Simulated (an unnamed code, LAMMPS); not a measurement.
**What do other settings change for aqueous N(CH3)4+ and triflate, 2.8 mol of salt per kg of water at 300 K (85 atoms)?**

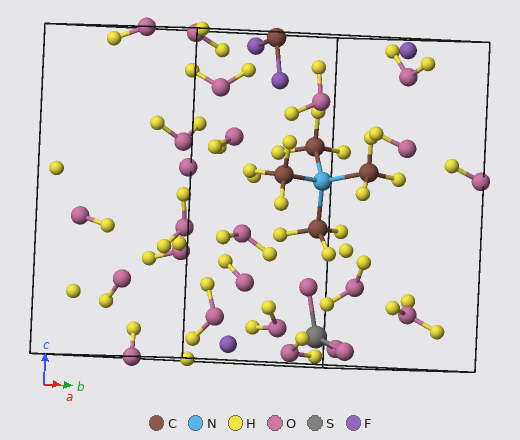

The cell (carbon brown, nitrogen blue, hydrogen yellow, oxygen pink, sulfur grey, fluorine purple). Bonds to atoms that aren't drawn are left out. Some periodic images of atoms are drawn too.

Density of this cell: 1.11 g/cm³. The cell holds 85 atoms: 5 C, 1 N, 52 H, 23 O, 1 S and 3 F. Cell: a = 9.548 Å, b = 9.548 Å, c = 9.548 Å, α = 90.0°, β = 90.0°, γ = 90.0°. 20 H2O, 1 N(CH3)4+, 1 triflate placed at random, at 1.11 g/cm³; overlaps pushed apart, then 10 ps at 420 K with MMFF94 bonds, angles, torsions, charges and radii (Halgren, J. Comput. Chem. 17, 490 (1996)) in harmonic and 12-6 forms; SPC/E water (Berendsen, Grigera and Straatsma, J. Phys. Chem. 91, 6269 (1987)). Snapshot after 20 ps at 300 K and fixed volume.

Geometry: as in the input.

Reference run: Kohn-Sham DFT, PBE+D3(BJ), PAW (set soft_2), plane waves (unnamed code), cutoff 420 eV, Γ point, gaussian smearing of 0.025 eV.

* r.m.s. force component: 0.6559 eV/Å
* pressure: -1.058 GPa
* gap (highest filled to lowest empty level): 4.398 eV
* SCF cycles: 9
* time: 8.5 s on 4 threads of Arm Neoverse V1, shared host

**Question.** The same geometry is run again with each of these changes. How far do the results move, and how long does each run take?
- k-mesh 2×2×2
- cutoff 300 eV
- rPW86 exchange with PBE correlation+rVV10
- support functions medium
- cutoff 200 eV
- spin polarised

Differences are against the plane-wave reference (Kohn-Sham DFT, PBE+D3(BJ), PAW (set soft_2), plane waves), whose r.m.s. force component is 0.656 eV/Å. Energies are set beside the reference only for runs with its functional, potentials and electron count. The program adds a Pulay correction for the finite basis to its stress, so pressure follows the cutoff otherwise than in a code without one. Times are for 4 threads of Arm Neoverse V1, shared host. The reference's time includes grids, which some other runs skip.

```csv
run,"Δ force, r.m.s. (meV/Å)",share of r.m.s. force (%),Δ energy (meV/atom),Δ pressure (GPa),Δ gap (eV),cycles,time,host memory (GiB)
reference,-,-,-,-,-,9,8.5 s,0.91
k-mesh 2×2×2,4.80,0.731,-0.498,-0.0177,0.0056,9,53 s,3.8
cutoff 300 eV,52.8,8.05,184,0.0267,-0.0389,9,5 s,0.67
rPW86 exchange with PBE correlation+rVV10,85.7,13.1,-,0.381,-0.275,10,15 s,1.2
support functions medium,10.5,1.60,-5.38,-0.0707,4.0e-4,14,1.7 min,2.0
cutoff 200 eV,573,87.4,2406,-1.45,-0.398,10,4 s,0.48
spin polarised §,0.023,0.0034,0,0,1.0e-4,13,9.4 s,1.0
```

§ No starting moments were typed, so this run doesn't test for magnetism.

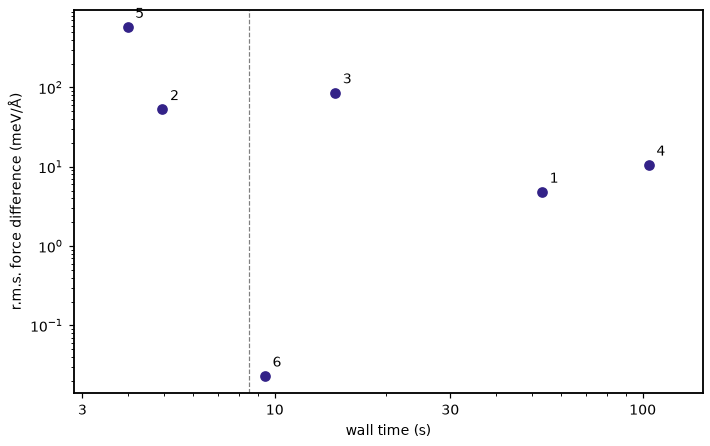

Force difference from the reference against wall time; the dashed line marks the reference's time. Points: 1 k-mesh 2×2×2; 2 cutoff 300 eV; 3 rPW86 exchange with PBE correlation+rVV10; 4 support functions medium; 5 cutoff 200 eV; 6 spin polarised.

The change to rPW86 exchange with PBE correlation+rVV10 moves the forces by 86 meV/Å r.m.s. (13 %). Left aside here: spin polarised (0.023 meV/Å). Among numerical settings the force difference runs from 4.8 meV/Å (k-mesh 2×2×2) to 573 meV/Å (cutoff 200 eV). At 85 atoms the run with support functions medium takes roughly 12 times the time of plane waves (whose run also made extra analyses, so the like-for-like ratio is larger), in 14 SCF cycles against 9. In energy the support functions at preset levels lie below plane waves at 420 eV. Their grid holds more waves than that cutoff, so part of the difference is likely the reference's own basis error. 

[Logs are printed without paths, hosts, clocks, repeated set-up lines and the standing remarks that a program may print on its own settings, such as how far it seeks lower states.]

[Hosts, paths, dates, database ids (printed as entryN), source tags and the programs' standing remarks are cut or masked in the printed files.]

[The MMFF94 radii named for the starting cell were scaled by 0.96; in molecules described by MMFF94, hydrogen bound to N, O or S took a small fixed 12-6 site in their place.]
